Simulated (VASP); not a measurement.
# LaN: electron bands

LaN in the hexagonal space group P6₃mc, a = 4.136 Å and c = 5.923 Å. These bands were calculated in VASP with the r²SCAN functional and spin–orbit coupling (6 × 6 × 4 k-points). Zero is the top of the valence band.

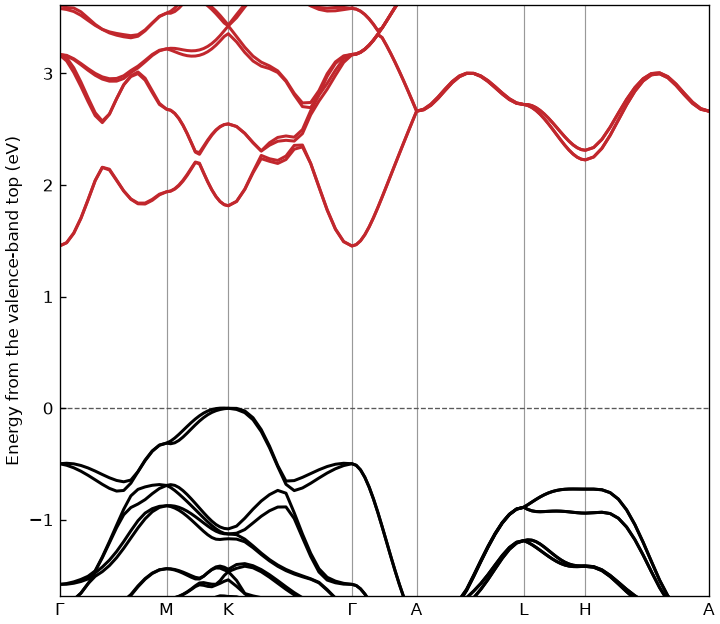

**Where on the path does the valence band peak?** Between K and M (about 7 % of the way from K).

**Where is the bottom of the conduction band?** At Γ.

**Is the gap on this path direct, and how large is it?** Indirect, 1.45 eV; the smallest vertical gap is 1.82 eV.

This is not the usual form of LaN, which has the space group Fm3̄m.

Cost of the run (VASP, SCF and bands, r2SCAN, spin-orbit, LaN, 4 atoms, k-mesh 6×6×4, cutoff 520 eV): 14 min of wall time on 4 MPI ranks of Intel Xeon 6975P-C (Granite Rapids), shared host.
